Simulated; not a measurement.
# InP: vibrational heat capacity

InP (space group F4̄3m, No. 216), with a = 5.827 Å. The phonons behind the curve were computed with LDA by density-functional perturbation theory on 4 × 4 × 4 wavevectors (a plane-wave cutoff of 420 eV and 20 × 20 × 20 k-points), at the computed lattice constants.

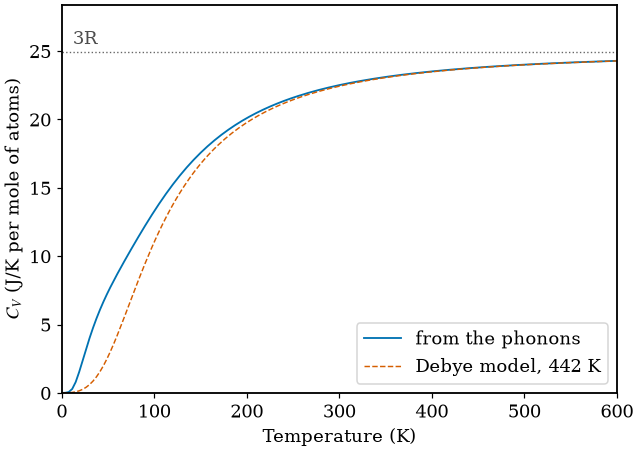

At 300 K the heat capacity is 22.5 J/K per mole of atoms, 90 % of the classical 3R = 24.9. It passes half of the classical value at 92 K. The highest phonon frequency is 346 cm⁻¹, which corresponds to 498 K: far below that temperature the stiffest modes are hardly excited. The dashed line is a Debye model with 442 K, taken from the second moment of the spectrum. It departs most near 49 K, where it is 4.7 J/K lower than the sum over the computed modes. All of this is harmonic, at constant volume.

Run time: 8.6 min on 8 threads of Arm Neoverse V1, shared host (DFPT phonons, LDA, InP, 2 atoms, k-mesh 20×20×20, cutoff 420 eV, q-mesh 4×4×4).
